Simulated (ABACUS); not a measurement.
# Run report: Bi, band-structure run (part 1 of 3)

System: Bi (R-3m, 2 atoms in the cell).
Method: Kohn-Sham DFT of a periodic cell, PBE, spin-orbit coupling, PseudoDojo NC FR 0.4 PBE stringent, no spin polarisation (ABACUS 3.10.1).

The structure derives from an entry of the Crystallography Open Database.

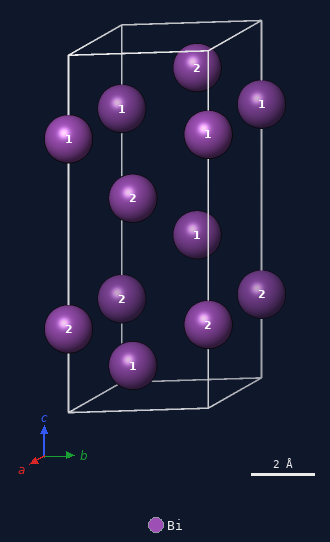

Figure 1. The structure as given in the input (spheres-only view of the cell 3 times as large as that of the calculation, set on its symmetry axes, seen at an oblique angle; atoms are numbered from 1 in the order of the input).

## Input
```
INPUT_PARAMETERS
suffix              Bi
calculation         scf
basis_type          lcao
pseudo_dir          ./
orbital_dir         ./
symmetry            0
dft_functional      pbe
ecutwfc             100
pseudo_rcut         10
nspin               4
nbands              68
ks_solver           genelpa
smearing_method     fd
smearing_sigma      0.00367493
scf_thr             1e-07
scf_nmax            100
mixing_type         broyden
mixing_beta         0.4
cal_force           1
cal_stress          1
noncolin            0
lspinorb            1
out_mul             1
out_chg             1
out_pot             2
out_elf             0
```

## File STRU
```
ATOMIC_SPECIES
Bi 208.9804 Bi.upf

NUMERICAL_ORBITAL
Bi_confined-atom_8au_3s3p2d.orb

LATTICE_CONSTANT
1.8897261246

LATTICE_VECTORS
2.2675000000 1.3091417354 3.9380000000
-2.2675000000 1.3091417354 3.9380000000
0.0000000000 -2.6182834708 3.9380000000

ATOMIC_POSITIONS
Cartesian

Bi
0.0
2
0.0000000000 0.0000000000 9.0495240000 1 1 1
0.0000000000 0.0000000000 2.7644760000 1 1 1
```

## File KPT
```
K_POINTS
0
Gamma
4 4 4 0 0 0
```

Run on 4 threads of Intel Xeon (Granite Rapids), 16 GiB of memory available, shared host.

Command:
```bash
OMP_NUM_THREADS=1 mpirun -np 4 abacus > log
```

## What the program printed
```
ABACUS v3.10.1

               Atomic-orbital Based Ab-initio Computation at UStc

 ------------------------------------------------------------------------------------

 READING GENERAL INFORMATION
                           global_out_dir = OUT.Bi/
                           global_in_card = INPUT
                               pseudo_dir = ./
                              orbital_dir = ./
                                    DSIZE = 4
                                    GSIZE = 1

 READING UNITCELL INFORMATION
                                    ntype = 1
                  lattice constant (Bohr) = 1.88973
              lattice constant (Angstrom) = 1

 READING ATOM TYPE 1
                               atom label = Bi
                      L=0, number of zeta = 3
                      L=1, number of zeta = 3
                      L=2, number of zeta = 2
             number of atom for this type = 2
               magnetization of element 1 = [ 0, 0, 0 ]

                        TOTAL ATOM NUMBER = 2
CARTESIAN COORDINATES ( UNIT =       1.889726124600 Bohr ).
    atom                   x                   y                   z     mag                  vx                  vy                  vz
tauc_Bi1            0.0000000000        0.0000000000        9.0495240000  0.0000        0.0000000000        0.0000000000        0.0000000000
tauc_Bi2            0.0000000000        0.0000000000        2.7644760000  0.0000        0.0000000000        0.0000000000        0.0000000000

                          Volume (Bohr^3) = 473.323
                             Volume (A^3) = 70.1391

 Lattice vectors: (Cartesian coordinate: in unit of a_0)
              +2.2675            +1.30914              +3.938
              -2.2675            +1.30914              +3.938
                   +0            -2.61828              +3.938
 Reciprocal vectors: (Cartesian coordinate: in unit of 2 pi/a_0)
            +0.220507            +0.12731          +0.0846453
            -0.220507            +0.12731          +0.0846453
                   +0            -0.25462          +0.0846453
 The esolver type has been set to : ksdft_lcao

                PAO radial cut off (Bohr) = 10

 Read in pseudopotential file is Bi.upf
                     pseudopotential type = NC
          exchange-correlation functional = PBE
                 nonlocal core correction = 1
                        valence electrons = 23
                                     lmax = 2
                           number of zeta = 8
                     number of projectors = 10
                           L of projector = 0
                           L of projector = 0
                           L of projector = 1
                           L of projector = 1
                           L of projector = 1
                           L of projector = 1
                           L of projector = 2
                           L of projector = 2
                           L of projector = 2
                           L of projector = 2
     initial pseudo atomic orbital number = 52

 SETUP THE ELECTRONS NUMBER
            electron number of element Bi = 23
      total electron number of element Bi = 46
            AUTOSET number of electrons:  = 46
                           occupied bands = 46
                                   NLOCAL = 88
                                   NBANDS = 68
                                   NBANDS = 68
                                   NLOCAL = 88

%%%%%%%%%%%%%%%%%%%%%%%%%%%%%%%%%%%%%%%%%%%%%%%%%%%%%%%%%%%%%%%%%%%%%%%%%%%%%%%%%%%%%%%%%%%%%%%%%%%%%%%%%%
 Warning: the number of valence electrons in pseudopotential > 5 for Bi: [Xe] 4f14 5d10 6s2 6p3
 Pseudopotentials with additional electrons can yield (more) accurate outcomes, but may be less efficient.
 If you're confident that your chosen pseudopotential is appropriate, you can safely ignore this warning.
%%%%%%%%%%%%%%%%%%%%%%%%%%%%%%%%%%%%%%%%%%%%%%%%%%%%%%%%%%%%%%%%%%%%%%%%%%%%%%%%%%%%%%%%%%%%%%%%%%%%%%%%%%

 SETUP THE PLANE WAVE BASIS
 energy cutoff for charge/potential (unit:Ry) = 400
            fft grid for charge/potential = [ 60, 60, 60 ]
                        fft grid division = [ 3, 3, 3 ]
        big fft grid for charge/potential = [ 20, 20, 20 ]
                                     nbxx = 2000
                                     nrxx = 54000

 SETUP PLANE WAVES FOR CHARGE/POTENTIAL
                    number of plane waves = 64007
                         number of sticks = 2143

 PARALLEL PW FOR CHARGE/POTENTIAL
     PROC   COLUMNS(POT)             PW
        1            535          16001
        2            536          16002
        3            536          16002
        4            536          16002
 --------------- sum -------------------
        4           2143          64007
                            number of |g| = 4188
                                  max |g| = 36.1792
                                  min |g| = 0

----------- Double Check Mixing Parameters Begin ------------
mixing_type: broyden
mixing_beta: 0.4
mixing_gg0: 1
mixing_gg0_min: 0.1
mixing_beta_mag: 1.6
mixing_gg0_mag: 0
mixing_ndim: 8
----------- Double Check Mixing Parameters End ------------

 SETUP K-POINTS
                                    nspin = 4
                   Input type of k points = Monkhorst-Pack(Gamma)
                                   nkstot = 64
K-POINTS DIRECT COORDINATES
 KPOINTS    DIRECT_X    DIRECT_Y    DIRECT_Z  WEIGHT
       1  0.00000000  0.00000000  0.00000000  0.0156
       2  0.25000000  0.00000000  0.00000000  0.0156
       3  0.50000000  0.00000000  0.00000000  0.0156
       4  0.75000000  0.00000000  0.00000000  0.0156
       5  0.00000000  0.25000000  0.00000000  0.0156
       6  0.25000000  0.25000000  0.00000000  0.0156
       7  0.50000000  0.25000000  0.00000000  0.0156
       8  0.75000000  0.25000000  0.00000000  0.0156
       9  0.00000000  0.50000000  0.00000000  0.0156
      10  0.25000000  0.50000000  0.00000000  0.0156
      11  0.50000000  0.50000000  0.00000000  0.0156
      12  0.75000000  0.50000000  0.00000000  0.0156
      13  0.00000000  0.75000000  0.00000000  0.0156
      14  0.25000000  0.75000000  0.00000000  0.0156
      15  0.50000000  0.75000000  0.00000000  0.0156
      16  0.75000000  0.75000000  0.00000000  0.0156
      17  0.00000000  0.00000000  0.25000000  0.0156
      18  0.25000000  0.00000000  0.25000000  0.0156
      19  0.50000000  0.00000000  0.25000000  0.0156
      20  0.75000000  0.00000000  0.25000000  0.0156
      21  0.00000000  0.25000000  0.25000000  0.0156
      22  0.25000000  0.25000000  0.25000000  0.0156
      23  0.50000000  0.25000000  0.25000000  0.0156
      24  0.75000000  0.25000000  0.25000000  0.0156
      25  0.00000000  0.50000000  0.25000000  0.0156
      26  0.25000000  0.50000000  0.25000000  0.0156
      27  0.50000000  0.50000000  0.25000000  0.0156
      28  0.75000000  0.50000000  0.25000000  0.0156
      29  0.00000000  0.75000000  0.25000000  0.0156
      30  0.25000000  0.75000000  0.25000000  0.0156
[... 34 further k points ...]

           k-point number in this process = 64
       minimum distributed K point number = 64

[... K-POINTS CARTESIAN COORDINATES: 64 rows ...]

[... K-POINTS DIRECT COORDINATES: 64 rows ...]

 SETUP PLANE WAVES FOR WAVE FUNCTIONS
     energy cutoff for wavefunc (unit:Ry) = 100
              fft grid for wave functions = [ 60, 60, 60 ]
                    number of plane waves = 9973
                         number of sticks = 621

 PARALLEL PW FOR WAVE FUNCTIONS
     PROC   COLUMNS(POT)             PW
        1            155           2493
        2            155           2494
        3            156           2493
        4            155           2493
 --------------- sum -------------------
        4            621           9973

 SET NONLOCAL PSEUDOPOTENTIAL PROJECTORS
 max number of nonlocal projetors among all species is 10

 -------------------------------------------
 SELF-CONSISTENT
 -------------------------------------------

 SETUP SEARCHING RADIUS FOR PROGRAM TO SEARCH ADJACENT ATOMS
                  longest orb rcut (Bohr) = 8
   longest nonlocal projector rcut (Bohr) = 1.54
                     search radius (Bohr) = 19.1
              searching radius is (Bohr)) = 19.1
         searching radius unit is (Bohr)) = 1.89
                         PeriodicBoundary = 1
                        Radius(unit:lat0) = 10.1
                                   glayer = [ 4, 4, 4 ]
                             glayer_minus = [ 3, 3, 3 ]

Find the coordinate range of the input atom(unit:lat0).
                                  min_tau = [ -13.6, -15.7, -32.7 ]
                                  max_tau = [ 13.6, 15.7, 44.5 ]
                                BoxNumber = [ 7, 7, 7 ]

 SETUP EXTENDED REAL SPACE GRID FOR GRID INTEGRATION
                          real space grid = [ 60, 60, 60 ]
                 big cell numbers in grid = [ 20, 20, 20 ]
             meshcell numbers in big cell = [ 3, 3, 3 ]
                        extended fft grid = [ 23, 23, 23 ]
                dimension of extened grid = [ 67, 67, 67 ]
                            UnitCellTotal = 125
              Atom number in sub-FFT-grid = 2
    Local orbitals number in sub-FFT-grid = 88
                                ParaV.nnr = 90024
                                 init_chg = atomic

 LCAO ALGORITHM --------------- ION=   1  ELEC=   1--------------------------------
total magnetism (Bohr mag/cell)	-2.46761e-16	1.43011e-15	-1.61762e-15
       absolute magnetism (Bohr mag/cell) = 7.77826e-15

 Density error is 0.010007429716
----------------------------------------------------------
     Energy           Rydberg                 eV
----------------------------------------------------------
 E_KohnSham     -929.3547214958      -12644.5196755453
 E_Harris       -930.5722378022      -12661.0848347210
 E_Fermi        0.8544435293         11.6253006181
----------------------------------------------------------

 LCAO ALGORITHM --------------- ION=   1  ELEC=   2--------------------------------
total magnetism (Bohr mag/cell)	9.77848e-16	-5.74345e-16	6.22322e-17
       absolute magnetism (Bohr mag/cell) = 7.40658e-15

 Density error is 0.00620035728941
----------------------------------------------------------
     Energy           Rydberg                 eV
----------------------------------------------------------
 E_KohnSham     -929.3545795290      -12644.5177439879
 E_Harris       -929.8014775115      -12650.5981029753
 E_Fermi        0.8537745619         11.6161988500
----------------------------------------------------------

 LCAO ALGORITHM --------------- ION=   1  ELEC=   3--------------------------------
total magnetism (Bohr mag/cell)	2.73837e-16	1.88077e-15	-1.18724e-15
       absolute magnetism (Bohr mag/cell) = 8.96681e-15

 Density error is 0.00165571150146
----------------------------------------------------------
     Energy           Rydberg                 eV
----------------------------------------------------------
 E_KohnSham     -929.3547538389      -12644.5201155961
 E_Harris       -929.1511460825      -12641.7498899525
 E_Fermi        0.8539727921         11.6188959089
----------------------------------------------------------

 LCAO ALGORITHM --------------- ION=   1  ELEC=   4--------------------------------
total magnetism (Bohr mag/cell)	4.64474e-16	-5.16828e-17	4.89803e-15
       absolute magnetism (Bohr mag/cell) = 9.53741e-15

 Density error is 0.000153658140399
----------------------------------------------------------
     Energy           Rydberg                 eV
----------------------------------------------------------
 E_KohnSham     -929.3547627146      -12644.5202363559
 E_Harris       -929.3430426183      -12644.3607762656
 E_Fermi        0.8549855439         11.6326751041
----------------------------------------------------------

 LCAO ALGORITHM --------------- ION=   1  ELEC=   5--------------------------------
total magnetism (Bohr mag/cell)	-4.69943e-18	-6.70263e-16	3.60881e-15
       absolute magnetism (Bohr mag/cell) = 8.75946e-15

 Density error is 3.58565178362e-05
----------------------------------------------------------
     Energy           Rydberg                 eV
----------------------------------------------------------
 E_KohnSham     -929.3547628463      -12644.5202381490
 E_Harris       -929.3543775347      -12644.5149957153
 E_Fermi        0.8551036365         11.6342818371
----------------------------------------------------------

 LCAO ALGORITHM --------------- ION=   1  ELEC=   6--------------------------------
total magnetism (Bohr mag/cell)	1.0039e-15	1.33416e-15	1.23962e-16
       absolute magnetism (Bohr mag/cell) = 7.7796e-15

 Density error is 1.15927544727e-05
----------------------------------------------------------
     Energy           Rydberg                 eV
----------------------------------------------------------
 E_KohnSham     -929.3547628463      -12644.5202381481
 E_Harris       -929.3530513398      -12644.4969519082
 E_Fermi        0.8551176360         11.6344723093
----------------------------------------------------------

 LCAO ALGORITHM --------------- ION=   1  ELEC=   7--------------------------------
total magnetism (Bohr mag/cell)	-5.69802e-16	2.49606e-16	1.49485e-15
       absolute magnetism (Bohr mag/cell) = 1.15174e-14

 Density error is 2.97877063696e-06
----------------------------------------------------------
     Energy           Rydberg                 eV
----------------------------------------------------------
 E_KohnSham     -929.3547628482      -12644.5202381738
 E_Harris       -929.3548930565      -12644.5220097493
 E_Fermi        0.8551291279         11.6346286650
----------------------------------------------------------

 LCAO ALGORITHM --------------- ION=   1  ELEC=   8--------------------------------
total magnetism (Bohr mag/cell)	2.56085e-16	4.72985e-16	2.90269e-16
       absolute magnetism (Bohr mag/cell) = 7.96665e-15

 Density error is 1.47650334554e-07
----------------------------------------------------------
     Energy           Rydberg                 eV
----------------------------------------------------------
 E_KohnSham     -929.3547628483      -12644.5202381758
 E_Harris       -929.3547791372      -12644.5204597971
 E_Fermi        0.8551294399         11.6346329101
----------------------------------------------------------

 LCAO ALGORITHM --------------- ION=   1  ELEC=   9--------------------------------
total magnetism (Bohr mag/cell)	1.18121e-15	-6.47876e-16	-3.83201e-16
       absolute magnetism (Bohr mag/cell) = 7.56882e-15

 Density error is 6.91762562177e-08
----------------------------------------------------------
     Energy           Rydberg                 eV
----------------------------------------------------------
 E_KohnSham     -929.3547628483      -12644.5202381750
 E_KS(sigma->0) -929.3545226302      -12644.5169698411
 E_Harris       -929.3547533254      -12644.5201086105
 E_band         -124.6856066529      -1696.4347090667
 E_one_elec     -582.7568967775      -7928.8143449718
 E_Hartree      279.0596427239       3796.8012228888
 E_xc           -142.9251040689      -1944.5958025798
 E_Ewald        -482.7319242897      -6567.9047768445
 E_entropy(-TS) -0.0004804360        -0.0065366678
 E_descf        0.0000000000         0.0000000000
 E_exx          0.0000000000         0.0000000000
 E_Fermi        0.8551292944         11.6346309311
----------------------------------------------------------

 charge density convergence is achieved
 final etot is -12644.520238 eV
 EFERMI = 11.634630931 eV
The vacuum level is 10.483376161 eV
```
